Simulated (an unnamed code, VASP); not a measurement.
# SnS2 in two plane-wave programs, part 2 of 2

Aim: how closely do two programs agree when they are given the same cell, functional and k mesh?

VASP 6.6.1 and the unnamed code.

So far: The structure; the unnamed code: band structure, PBE0; VASP: band structure, PBE0.

**3. VASP: band structure, PBE0 (continued)**

Level of this step: PBE0; plane waves and PAW (Sn_d, S) (VASP).

Numbers of over 12 decimals in the logs are rounded to 6 here.

Parts of OUTCAR (step 3):

```text
ion  position               nearest neighbor table
   1  0.000  0.000  0.000-   2 2.56   3 2.56   3 2.56   2 2.56   2 2.56   3 2.56
   2  0.667  0.333  0.752-   1 2.56   1 2.56   1 2.56
   3  0.333  0.667  0.248-   1 2.56   1 2.56   1 2.56

  LATTYP: Found a hexagonal cell.
 ALAT       =     3.6455999082
 C/A-ratio  =     1.6165789303

 Subroutine GETGRP returns: Found 12 space group operations
 (whereof 12 operations were pure point group operations)

The static configuration has the point symmetry D_3d.

 Found     12 irreducible k-points:

   k-points           NKPTS =     12   k-points in BZ     NKDIM =     75   number of bands    NBANDS=     19

   dimension x,y,z NGX =    24 NGY =   24 NGZ =   36
   dimension x,y,z NGXF=    48 NGYF=   48 NGZF=   72

   ENCUT  =  350.0 eV  25.72 Ry    5.07 a.u.   5.56  5.56  8.99*2*pi/ulx,y,z

   NELECT =      26.0000    total number of electrons

 k-points in reciprocal lattice and weights: Automatic mesh
   0.00000000  0.00000000  0.00000000       0.013
   0.20000000 -0.00000000  0.00000000       0.080
   0.40000000 -0.00000000  0.00000000       0.080
   0.20000000  0.20000000  0.00000000       0.080
   0.40000000  0.20000000  0.00000000       0.080
   0.00000000  0.00000000  0.33333333       0.027
   0.20000000 -0.00000000  0.33333333       0.080
   0.00000000  0.20000000  0.33333333       0.080
   0.40000000 -0.00000000  0.33333333       0.080
   0.00000000  0.40000000  0.33333333       0.080
   0.20000000  0.20000000  0.33333333       0.160
   0.40000000  0.20000000  0.33333333       0.160

  exchange ACFDT corr.  =         0.00000000  see jH, gK, PRB 81, 115126

 average (electrostatic) potential at core
       1 -95.4909       2 -81.7686       3 -81.7686

 E-fermi :   3.8252

 k-point     1 :       0.0000    0.0000    0.0000
  band No.  band energies     occupation
    ...
      9       3.0140      2.00000
     10       3.0140      2.00000
     11       3.3523      2.00000
     12       3.3523      2.00000
     13       3.6667      2.00000
     14       7.3443      0.00000
     15       9.0390      0.00000
     16      10.9976      0.00000
     17      10.9976      0.00000
     18      14.5389      0.00000
    ...

 k-point     2 :       0.2000   -0.0000    0.0000
  band No.  band energies     occupation
    ...
      9       0.5081      2.00000
     10       1.8972      2.00000
     11       1.9717      2.00000
     12       3.5801      2.00000
     13       3.6169      2.00000
     14       8.2898      0.00000
     15      10.0397      0.00000
     16      11.4350      0.00000
     17      11.6857      0.00000
     18      13.1413      0.00000
    ...

 k-point     3 :       0.4000   -0.0000    0.0000
  band No.  band energies     occupation
    ...
      9      -0.9107      2.00000
     10       0.6191      2.00000
     11       1.0425      2.00000
     12       2.8984      2.00000
     13       3.4564      2.00000
     14       7.1463      0.00000
     15      10.0552      0.00000
     16      11.5539      0.00000
     17      11.8291      0.00000
     18      13.2698      0.00000
    ...

  energy-cutoff  :      350.00
  volume of cell :       67.83
      direct lattice vectors                 reciprocal lattice vectors
     3.645599908  0.000000000  0.000000000     0.274303277  0.158369071  0.000000000
    -1.822799954  3.157182133  0.000000000     0.000000000  0.316738141  0.000000000
     0.000000000  0.000000000  5.893400000     0.000000000  0.000000000  0.169681338

 POSITION                                       TOTAL-FORCE (eV/Angst)
 -----------------------------------------------------------------------------------
      0.00000      0.00000      0.00000         0.000000      0.000000      0.000000
      1.82280      1.05239      4.42955        -0.000000      0.000000      0.262383
     -0.00000      2.10479      1.46385         0.000000     -0.000000     -0.262383
 -----------------------------------------------------------------------------------
    total drift:                                0.000000     -0.000000      0.000000

  FREE ENERGIE OF THE ION-ELECTRON SYSTEM (eV)
  ---------------------------------------------------
  free  energy   TOTEN  =       -17.7096538852 eV

  energy  without entropy=      -17.7096538852  energy(sigma->0) =      -17.70965389

 total charge
# of ion       s       p       d       tot
------------------------------------------
    1        0.994   1.066  10.164  12.224
    2        1.356   2.363   0.000   3.719
    3        1.356   2.363   0.000   3.719
--------------------------------------------------
tot          3.706   5.791  10.164  19.662

[... 3 further parts left out ...]
```

**4. Differences**

Known differences besides the PAW data sets themselves: exact exchange at q = 0 is treated differently, which shows on coarse meshes; VASP keeps PBE cores, the unnamed code makes them for the functional; the cutoff is 420 eV in the unnamed code and 350 eV in VASP; VASP takes a coarser grid for exact exchange (PRECFOCK = Fast). Total energies have different zeros and are not compared.

Compared:

| quantity | unnamed code | VASP | difference |
| --- | --- | --- | --- |
| gap over the path points (eV) | 3.024 | 3.037 | -0.013 |

Forces (eV/Å; atoms numbered as in POSCAR):

| atom | unnamed code x, y, z | VASP x, y, z |
| --- | --- | --- |
| Sn1 | 0.000, 0.000, 0.000 | 0.000, 0.000, 0.000 |
| S2 | 0.000, 0.000, 0.255 | 0.000, 0.000, 0.262 |
| S3 | 0.000, 0.000, -0.255 | 0.000, 0.000, -0.262 |

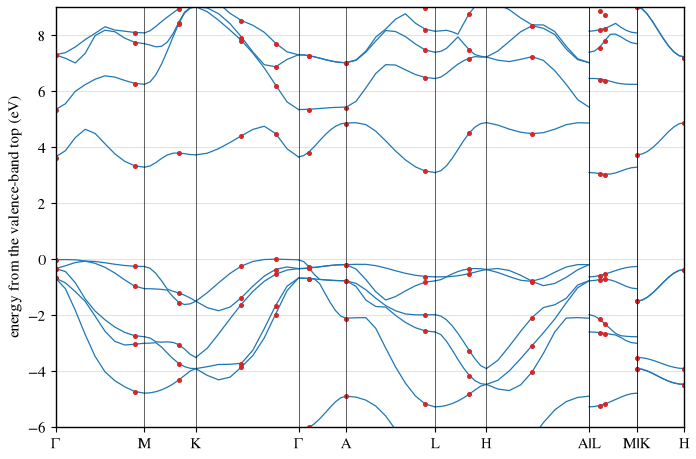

Bands from VASP (lines) and levels from the unnamed code (dots). Dots without a line are higher empty bands that the VASP plot leaves out.

Levels at points of the path, from each program's valence-band top (eV; 4 filled, then empty):

| k (reciprocal lattice) | unnamed code | VASP |
| --- | --- | --- |
| 0.000 0.000 0.000 | -0.68 -0.34 -0.34 -0.02 3.62 5.32 7.29 | -0.68 -0.34 -0.34 -0.02 3.65 5.35 7.31 |
| 0.444 0.000 0.000 | -3.04 -2.75 -0.97 -0.26 3.33 6.26 7.74 | -3.04 -2.73 -0.96 -0.25 3.34 6.29 7.75 |
| 0.389 0.222 0.000 | -3.74 -3.06 -1.55 -1.21 3.79 8.39 8.44 | -3.72 -3.06 -1.54 -1.21 3.80 8.42 8.46 |
| 0.185 0.185 0.000 | -3.73 -1.62 -1.39 -0.25 4.41 7.79 7.92 | -3.72 -1.61 -1.37 -0.24 4.41 7.82 7.94 |
| 0.074 0.074 0.000 | -1.67 -0.54 -0.38 0.00 4.46 6.20 6.86 | -1.66 -0.54 -0.36 0.00 4.49 6.22 6.88 |
| 0.000 0.000 0.111 | -0.70 -0.32 -0.32 -0.28 3.80 5.33 7.25 | -0.69 -0.32 -0.32 -0.28 3.84 5.36 7.27 |
| 0.000 0.000 0.500 | -0.78 -0.78 -0.20 -0.20 4.83 5.40 7.00 | -0.77 -0.77 -0.20 -0.20 4.87 5.43 7.02 |
| 0.444 0.000 0.500 | -2.57 -1.99 -0.83 -0.62 3.14 6.46 7.46 | -2.56 -1.99 -0.82 -0.62 3.15 6.49 7.48 |
| 0.389 0.222 0.500 | -4.17 -3.28 -0.52 -0.36 4.51 7.16 7.47 | -4.15 -3.27 -0.51 -0.35 4.51 7.18 7.48 |
| 0.185 0.185 0.500 | -3.10 -2.10 -0.81 -0.80 4.48 7.22 8.33 | -3.09 -2.08 -0.80 -0.79 4.49 7.24 8.34 |

The forces differ by 3.7 meV/Å r.m.s., which is 3.0 % of the r.m.s. force of 0.12 eV/Å (both taken over all components). Among the levels compared (up to four filled and three empty ones at each point), filled levels agree within 18 meV and empty ones within 42 meV.

**5. Summary of results**

```
difference in gap over the path points (band structure, PBE0) : -0.013 eV
```

In words: The difference in gap over the path points is -0.013 eV (band structure, PBE0), within the 0.08 eV picked in this series as the mark of a large difference. How closely two codes agree says nothing of how well the functional describes the real material.

Wall times of the underlying runs (SCF and bands, PBE0, SnS2, 3 atoms, k-mesh 5×5×3), on shared hosts:

| program | cutoff | hardware | wall time |
| --- | --- | --- | --- |
| VASP | 350 eV | 4 MPI ranks of AMD EPYC 7R43 (Zen 3) | not given |
| unnamed code | 420 eV | 4 threads of Arm Neoverse N1 | 72 s |

[Lines on the potential files, build, host, timing and source positions are cut from VASP's logs without a mark.]

[Logs are printed without paths, hosts, clocks, repeated set-up lines and the standing remarks that a program may print on its own settings, such as how far it seeks lower states.]

[Hosts, paths, dates, database ids (printed as entryN), source tags and the programs' standing remarks are cut or masked in the printed files.]
